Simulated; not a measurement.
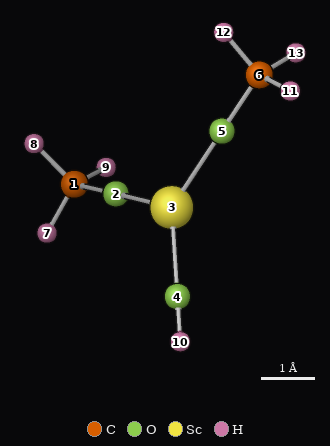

*The input geometry (ball-and-stick view, seen at a tilt; atoms are numbered from 1 in the order of the input). Sticks mark near contacts.*

**Molecular dynamics of C₂H₇O₃Sc (part 1 of 2)**

The run: molecular dynamics of C₂H₇O₃Sc. Method and program: RKS revPBE-d3bjatm/def2-SVP.

The geometry comes from this level: PBE0-D4/def2-TZVP. Figures and captions count atoms from 1; the log counts them from 0 in places.

### Input file
```yaml
crystal:
  periodic: [false, false, false]
  atoms:
    - {symbol: C, position_ang: [0.475510, -2.746511, 0.827140]}
    - {symbol: O, position_ang: [0.035103, -1.600301, 0.190810]}
    - {symbol: Sc, position_ang: [-0.566474, -0.059196, -0.678167]}
    - {symbol: O, position_ang: [-1.765259, -0.184621, -2.114464]}
    - {symbol: O, position_ang: [0.043313, 1.608659, -0.096300]}
    - {symbol: C, position_ang: [0.488761, 2.847397, 0.327638]}
    - {symbol: H, position_ang: [0.056433, -3.647994, 0.361770]}
    - {symbol: H, position_ang: [1.569421, -2.826164, 0.786788]}
    - {symbol: H, position_ang: [0.182917, -2.748920, 1.884956]}
    - {symbol: H, position_ang: [-2.373798, -0.248205, -2.843032]}
    - {symbol: H, position_ang: [0.039014, 3.657284, -0.261112]}
    - {symbol: H, position_ang: [1.579065, 2.929440, 0.232189]}
    - {symbol: H, position_ang: [0.235993, 3.019142, 1.381786]}
basis:
  gaussian: {orbitals: def2-SVP}
hamiltonian: {xc: {name: revPBE}, dispersion: d3bjatm}
md: {timestep: 1 fs, n_steps: 50, ensemble: nvt_nose_hoover, temperature: 500, initial_velocities: maxwell_boltzmann, seed: 786}
```

Launched with:
```bash
dft run in.yaml --threads 4 --pin off --events-out ev --progress --plain --max-ram 11315MiB
```

### What the program printed
```
Functional definition: revPBE
  name "revPBE"
  cite "Zhang & Yang, Phys. Rev. Lett. 80, 890 (1998) doi:10.1103/PhysRevLett.80.890"
  cite "Perdew, Burke & Ernzerhof, Phys. Rev. Lett. 77, 3865 (1996) doi:10.1103/PhysRevLett.77.3865"
  parameter kappa = 1.245
  parameter beta = 0.06672455060314922
  exchange = pbe_x(kappa = kappa, mu = beta*pi^2/3)
  correlation = pbe_c(beta = beta)
1533 factors; their error is unknown
mean field evaluation 1: about -28998.9904 eV, gradient 1.0e2 eV
mean field evaluation 2: about -28582.9708 eV, gradient 4.4e2 eV
mean field evaluation 4: about -29017.3929 eV, gradient 2.8e1 eV
mean field evaluation 8: about -29019.4985 eV, gradient 1.9e-1 eV
mean field evaluation 16: about -29019.4553 eV, gradient 1.6e-3 eV
mean field -29019.45528614 eV, -1066.4453116724 hartree, gradient 2.4e-5 eV, S^2 0.000000; 0 other end points of the search recorded, 0 dependent functions left out
the calculation of the forces begins
reference -29019.45538800 eV, -1066.4453154156 hartree; 32, 32 occupied and 104, 104 virtual orbitals, 1533 factors
md step     0: t =     0.00 fs  T =   500.0 K  F+E_penalty+E_count = -29019.95177362 eV  E_kin = 0.710930 eV  conserved = -29019.24084363 eV  (30 SCF iters)
these checks for a lower state are left out or cut short: starts, cluster_reference, orbital_swaps, neighbouring_geometries, increment
1533 factors; their error is unknown
mean field -29019.43655905 eV, -1066.4446234645 hartree, gradient 2.3e-5 eV, S^2 0.000000; 0 other end points of the search recorded, 0 dependent functions left out
the calculation of the forces begins
reference -29019.43666066 eV, -1066.4446271988 hartree; 32, 32 occupied and 104, 104 virtual orbitals, 1533 factors
md step     1: t =     1.00 fs  T =   486.7 K  F+E_penalty+E_count = -29019.93406233 eV  E_kin = 0.692054 eV  conserved = -29019.24200927 eV  (32 SCF iters, 3 dispersion substeps)
[... from here on the SCF iterations and repeated set-up lines of each step are left out, up to the last step ...]
md step     2: t =     2.00 fs  T =   426.4 K  F+E_penalty+E_count = -29019.84734589 eV  E_kin = 0.606328 eV  conserved = -29019.24102375 eV  (31 SCF iters, 3 dispersion substeps)
md step     3: t =     3.00 fs  T =   330.8 K  F+E_penalty+E_count = -29019.70773089 eV  E_kin = 0.470340 eV  conserved = -29019.23741685 eV  (32 SCF iters, 3 dispersion substeps)
md step     4: t =     4.00 fs  T =   237.0 K  F+E_penalty+E_count = -29019.57019321 eV  E_kin = 0.336936 eV  conserved = -29019.23332548 eV  (33 SCF iters, 3 dispersion substeps)
md step     5: t =     5.00 fs  T =   186.2 K  F+E_penalty+E_count = -29019.49661180 eV  E_kin = 0.264773 eV  conserved = -29019.23196865 eV  (32 SCF iters, 3 dispersion substeps)
md step     6: t =     6.00 fs  T =   192.4 K  F+E_penalty+E_count = -29019.50767960 eV  E_kin = 0.273554 eV  conserved = -29019.23434520 eV  (32 SCF iters, 3 dispersion substeps)
md step     7: t =     7.00 fs  T =   232.5 K  F+E_penalty+E_count = -29019.56826719 eV  E_kin = 0.330643 eV  conserved = -29019.23798193 eV  (32 SCF iters, 3 dispersion substeps)
md step     8: t =     8.00 fs  T =   273.0 K  F+E_penalty+E_count = -29019.62623416 eV  E_kin = 0.388111 eV  conserved = -29019.23868423 eV  (32 SCF iters, 3 dispersion substeps)
md step     9: t =     9.00 fs  T =   307.3 K  F+E_penalty+E_count = -29019.67245640 eV  E_kin = 0.437002 eV  conserved = -29019.23628512 eV  (31 SCF iters, 3 dispersion substeps)
md step    10: t =    10.00 fs  T =   354.8 K  F+E_penalty+E_count = -29019.73936696 eV  E_kin = 0.504433 eV  conserved = -29019.23610965 eV  (32 SCF iters, 3 dispersion substeps)
md step    11: t =    11.00 fs  T =   414.5 K  F+E_penalty+E_count = -29019.82748606 eV  E_kin = 0.589328 eV  conserved = -29019.23976508 eV  (32 SCF iters, 3 dispersion substeps)
md step    12: t =    12.00 fs  T =   452.1 K  F+E_penalty+E_count = -29019.88342046 eV  E_kin = 0.642773 eV  conserved = -29019.24276274 eV  (32 SCF iters, 3 dispersion substeps)
md step    13: t =    13.00 fs  T =   438.1 K  F+E_penalty+E_count = -29019.86231133 eV  E_kin = 0.622981 eV  conserved = -29019.24198261 eV  (31 SCF iters, 3 dispersion substeps)
md step    14: t =    14.00 fs  T =   379.1 K  F+E_penalty+E_count = -29019.77451138 eV  E_kin = 0.539044 eV  conserved = -29019.23862828 eV  (32 SCF iters, 3 dispersion substeps)
md step    15: t =    15.00 fs  T =   308.1 K  F+E_penalty+E_count = -29019.66995350 eV  E_kin = 0.438066 eV  conserved = -29019.23549993 eV  (32 SCF iters, 3 dispersion substeps)
md step    16: t =    16.00 fs  T =   258.2 K  F+E_penalty+E_count = -29019.59707415 eV  E_kin = 0.367058 eV  conserved = -29019.23403116 eV  (32 SCF iters, 3 dispersion substeps)
md step    17: t =    17.00 fs  T =   245.7 K  F+E_penalty+E_count = -29019.57938153 eV  E_kin = 0.349292 eV  conserved = -29019.23449850 eV  (32 SCF iters, 3 dispersion substeps)
md step    18: t =    18.00 fs  T =   264.6 K  F+E_penalty+E_count = -29019.60868018 eV  E_kin = 0.376191 eV  conserved = -29019.23733450 eV  (34 SCF iters, 3 dispersion substeps)
md step    19: t =    19.00 fs  T =   286.6 K  F+E_penalty+E_count = -29019.64239453 eV  E_kin = 0.407487 eV  conserved = -29019.24026180 eV  (32 SCF iters, 3 dispersion substeps)
md step    20: t =    20.00 fs  T =   286.8 K  F+E_penalty+E_count = -29019.64070221 eV  E_kin = 0.407839 eV  conserved = -29019.23878268 eV  (32 SCF iters, 3 dispersion substeps)
md step    21: t =    21.00 fs  T =   280.3 K  F+E_penalty+E_count = -29019.62666855 eV  E_kin = 0.398588 eV  conserved = -29019.23459487 eV  (32 SCF iters, 3 dispersion substeps)
md step    22: t =    22.00 fs  T =   303.5 K  F+E_penalty+E_count = -29019.65898064 eV  E_kin = 0.431474 eV  conserved = -29019.23467057 eV  (31 SCF iters, 3 dispersion substeps)
md step    23: t =    23.00 fs  T =   354.2 K  F+E_penalty+E_count = -29019.73535893 eV  E_kin = 0.503610 eV  conserved = -29019.23968322 eV  (32 SCF iters, 3 dispersion substeps)
md step    24: t =    24.00 fs  T =   386.2 K  F+E_penalty+E_count = -29019.78311187 eV  E_kin = 0.549062 eV  conserved = -29019.24288286 eV  (32 SCF iters, 3 dispersion substeps)
md step    25: t =    25.00 fs  T =   367.9 K  F+E_penalty+E_count = -29019.75377496 eV  E_kin = 0.523056 eV  conserved = -29019.24049530 eV  (32 SCF iters, 3 dispersion substeps)
md step    26: t =    26.00 fs  T =   320.3 K  F+E_penalty+E_count = -29019.68044287 eV  E_kin = 0.455422 eV  conserved = -29019.23568693 eV  (33 SCF iters, 3 dispersion substeps)
md step    27: t =    27.00 fs  T =   289.4 K  F+E_penalty+E_count = -29019.63362405 eV  E_kin = 0.411467 eV  conserved = -29019.23364334 eV  (33 SCF iters, 3 dispersion substeps)
md step    28: t =    28.00 fs  T =   297.3 K  F+E_penalty+E_count = -29019.64556369 eV  E_kin = 0.422713 eV  conserved = -29019.23516381 eV  (32 SCF iters, 3 dispersion substeps)
md step    29: t =    29.00 fs  T =   330.0 K  F+E_penalty+E_count = -29019.69421711 eV  E_kin = 0.469247 eV  conserved = -29019.23820540 eV  (32 SCF iters, 3 dispersion substeps)
md step    30: t =    30.00 fs  T =   356.1 K  F+E_penalty+E_count = -29019.73291045 eV  E_kin = 0.506335 eV  conserved = -29019.24085456 eV  (32 SCF iters, 3 dispersion substeps)
md step    31: t =    31.00 fs  T =   350.5 K  F+E_penalty+E_count = -29019.72362628 eV  E_kin = 0.498358 eV  conserved = -29019.24065496 eV  (32 SCF iters, 3 dispersion substeps)
md step    32: t =    32.00 fs  T =   317.8 K  F+E_penalty+E_count = -29019.67258782 eV  E_kin = 0.451877 eV  conserved = -29019.23717721 eV  (32 SCF iters, 3 dispersion substeps)
md step    33: t =    33.00 fs  T =   291.2 K  F+E_penalty+E_count = -29019.63142977 eV  E_kin = 0.414074 eV  conserved = -29019.23484041 eV  (33 SCF iters, 3 dispersion substeps)
md step    34: t =    34.00 fs  T =   292.0 K  F+E_penalty+E_count = -29019.63371203 eV  E_kin = 0.415205 eV  conserved = -29019.23700371 eV  (32 SCF iters, 3 dispersion substeps)
md step    35: t =    35.00 fs  T =   300.7 K  F+E_penalty+E_count = -29019.64854668 eV  E_kin = 0.427558 eV  conserved = -29019.24055149 eV  (32 SCF iters, 3 dispersion substeps)
md step    36: t =    36.00 fs  T =   282.7 K  F+E_penalty+E_count = -29019.62236295 eV  E_kin = 0.401961 eV  conserved = -29019.24105109 eV  (32 SCF iters, 3 dispersion substeps)
md step    37: t =    37.00 fs  T =   231.4 K  F+E_penalty+E_count = -29019.54503176 eV  E_kin = 0.329060 eV  conserved = -29019.23761269 eV  (31 SCF iters, 3 dispersion substeps)
md step    38: t =    38.00 fs  T =   179.1 K  F+E_penalty+E_count = -29019.46561990 eV  E_kin = 0.254687 eV  conserved = -29019.23340001 eV  (32 SCF iters, 3 dispersion substeps)
md step    39: t =    39.00 fs  T =   167.2 K  F+E_penalty+E_count = -29019.44672773 eV  E_kin = 0.237763 eV  conserved = -29019.23216215 eV  (33 SCF iters, 3 dispersion substeps)
md step    40: t =    40.00 fs  T =   208.2 K  F+E_penalty+E_count = -29019.50701790 eV  E_kin = 0.296088 eV  conserved = -29019.23495824 eV  (33 SCF iters, 3 dispersion substeps)
md step    41: t =    41.00 fs  T =   274.3 K  F+E_penalty+E_count = -29019.60422872 eV  E_kin = 0.389964 eV  conserved = -29019.23940327 eV  (32 SCF iters, 3 dispersion substeps)
md step    42: t =    42.00 fs  T =   322.1 K  F+E_penalty+E_count = -29019.67272337 eV  E_kin = 0.458052 eV  conserved = -29019.24122548 eV  (33 SCF iters, 3 dispersion substeps)
md step    43: t =    43.00 fs  T =   335.1 K  F+E_penalty+E_count = -29019.68720636 eV  E_kin = 0.476422 eV  conserved = -29019.23893711 eV  (33 SCF iters, 3 dispersion substeps)
md step    44: t =    44.00 fs  T =   335.0 K  F+E_penalty+E_count = -29019.68270696 eV  E_kin = 0.476384 eV  conserved = -29019.23614231 eV  (32 SCF iters, 3 dispersion substeps)
md step    45: t =    45.00 fs  T =   348.5 K  F+E_penalty+E_count = -29019.70102814 eV  E_kin = 0.495574 eV  conserved = -29019.23701124 eV  (32 SCF iters, 3 dispersion substeps)
md step    46: t =    46.00 fs  T =   366.7 K  F+E_penalty+E_count = -29019.72905996 eV  E_kin = 0.521423 eV  conserved = -29019.24104830 eV  (32 SCF iters, 3 dispersion substeps)
md step    47: t =    47.00 fs  T =   352.7 K  F+E_penalty+E_count = -29019.70866734 eV  E_kin = 0.501499 eV  conserved = -29019.24248036 eV  (33 SCF iters, 3 dispersion substeps)
md step    48: t =    48.00 fs  T =   291.4 K  F+E_penalty+E_count = -29019.61659495 eV  E_kin = 0.414291 eV  conserved = -29019.23934977 eV  (33 SCF iters, 3 dispersion substeps)
md step    49: t =    49.00 fs  T =   210.0 K  F+E_penalty+E_count = -29019.49531974 eV  E_kin = 0.298552 eV  conserved = -29019.23519689 eV  (33 SCF iters, 3 dispersion substeps)
these checks for a lower state are left out or cut short: starts, cluster_reference, orbital_swaps, neighbouring_geometries, increment
1533 factors; their error is unknown
mean field -29018.91378757 eV, -1066.4254119671 hartree, gradient 1.1e-5 eV, S^2 0.000000; 0 other end points of the search recorded, 0 dependent functions left out
the calculation of the forces begins
reference -29018.91390156 eV, -1066.4254161561 hartree; 32, 32 occupied and 104, 104 virtual orbitals, 1533 factors
1533 factors; their error is unknown
mean field evaluation 416: about -29018.9564 eV, gradient 1.7e-1 eV
mean field -29018.91378757 eV, -1066.4254119671 hartree, gradient 1.2e-5 eV, S^2 0.000000; 1 other end points of the search recorded, 0 dependent functions left out
the calculation of the forces begins
reference -29018.91390156 eV, -1066.4254161561 hartree; 32, 32 occupied and 104, 104 virtual orbitals, 1533 factors
md step    50: t =    50.00 fs  T =   150.1 K  F+E_penalty+E_count = -29019.40666103 eV  E_kin = 0.213422 eV  conserved = -29019.23269438 eV  (33 SCF iters, 3 dispersion substeps)
```

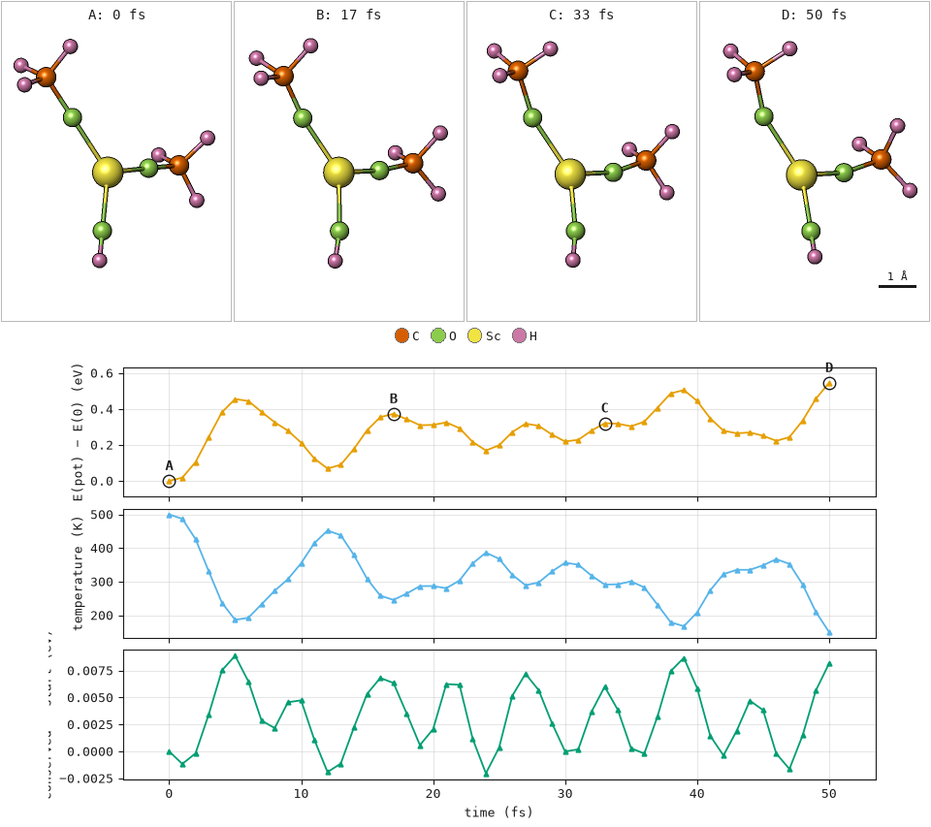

*Frames of the molecular dynamics (ball-and-stick, seen at a tilt) above the curves, on which the letters mark them.*

The trajectory kept here has 51 frames over 50 fs. The temperature starts at 500 K, ranges from 150 to 500 K and averages 291 K over the second half. The potential energy ends 0.545 eV above its first value. The conserved quantity stays within 0.011 eV. After an unweighted best fit of the last frame on the first, the root-mean-square displacement is 0.33 Å, and H12 has moved furthest (0.57 Å).

```
Total energy: -29019.40677502 eV, -1066.4435289215 hartree
Atom 0 at     0.759195    -2.666750     0.761288 Å, force     0.309937    -0.670315     0.496307 eV/Å
Atom 1 at    -0.089023    -1.671184     0.363261 Å, force    -0.807389     1.856583    -1.335591 eV/Å
Atom 2 at    -0.717019    -0.074128    -0.617009 Å, force     0.010040    -0.753934     0.053538 eV/Å
Atom 3 at    -1.600962    -0.064273    -2.299936 Å, force     0.334948    -0.158057     0.755370 eV/Å
Atom 4 at    -0.106846     1.615360    -0.111413 Å, force     0.427150     1.239465     0.005114 eV/Å
Atom 5 at     0.702346     2.768488     0.272181 Å, force    -0.311474    -1.926239    -0.173194 eV/Å
Atom 6 at     0.461422    -3.674515     0.260054 Å, force     0.644862     0.844505     0.677395 eV/Å
Atom 7 at     1.861757    -2.407137     0.534182 Å, force    -0.833243    -0.506274     0.116706 eV/Å
Atom 8 at     0.673619    -2.756532     1.900361 Å, force     0.304081    -0.440185    -0.707152 eV/Å
Atom 9 at    -1.991045    -0.172545    -3.174328 Å, force    -0.061137    -0.030662    -0.165179 eV/Å
Atom 10 at     0.527525     3.719364    -0.405143 Å, force     0.210376    -1.407832     1.305298 eV/Å
Atom 11 at     1.752349     2.345685     0.197067 Å, force    -0.235410     1.016025    -0.194807 eV/Å
Atom 12 at     0.538016     2.844615     1.395571 Å, force     0.007261     0.936920    -0.833806 eV/Å
Dipole moment:    -0.000168     0.139776    -0.068875 e Å
```

### Trajectory as extended XYZ (Å, eV, eV/Å), 16 of the 51 frames kept, from step=0 to step=50
```
13
Properties=species:S:1:pos:R:3:forces:R:3 step=0 time_fs=0.0 energy=-29019.95177 temperature=500.0
C     0.4755   -2.7465    0.8271   -0.1452   0.3409  -0.2082
O     0.0351   -1.6003    0.1908   -0.0607   0.1892  -0.0892
Sc   -0.5665   -0.0592   -0.6782   -0.1742  -0.0175  -0.2089
O    -1.7653   -0.1846   -2.1145    0.5263   0.0550   0.6304
O     0.0433    1.6087   -0.0963   -0.0621  -0.2014  -0.0576
C     0.4888    2.8474    0.3276   -0.1449  -0.3736  -0.1389
H     0.0564   -3.6480    0.3618   -0.1979  -0.5833  -0.2084
H     1.5694   -2.8262    0.7868    0.6284  -0.1189   0.0245
H     0.1829   -2.7489    1.8850   -0.1270  -0.0764   0.6221
H    -2.3738   -0.2482   -2.8430   -0.5482  -0.0573  -0.6565
H     0.0390    3.6573   -0.2611   -0.2152   0.5387  -0.2941
H     1.5791    2.9294    0.2322    0.6266   0.1277  -0.0214
H     0.2360    3.0191    1.3818   -0.1056   0.1769   0.6062
```

Cost: a run of the calculation behind this (13 atoms in its input) needed 86 s on 4 threads of Arm Neoverse V2. The host was shared with other jobs. The program was a development build.
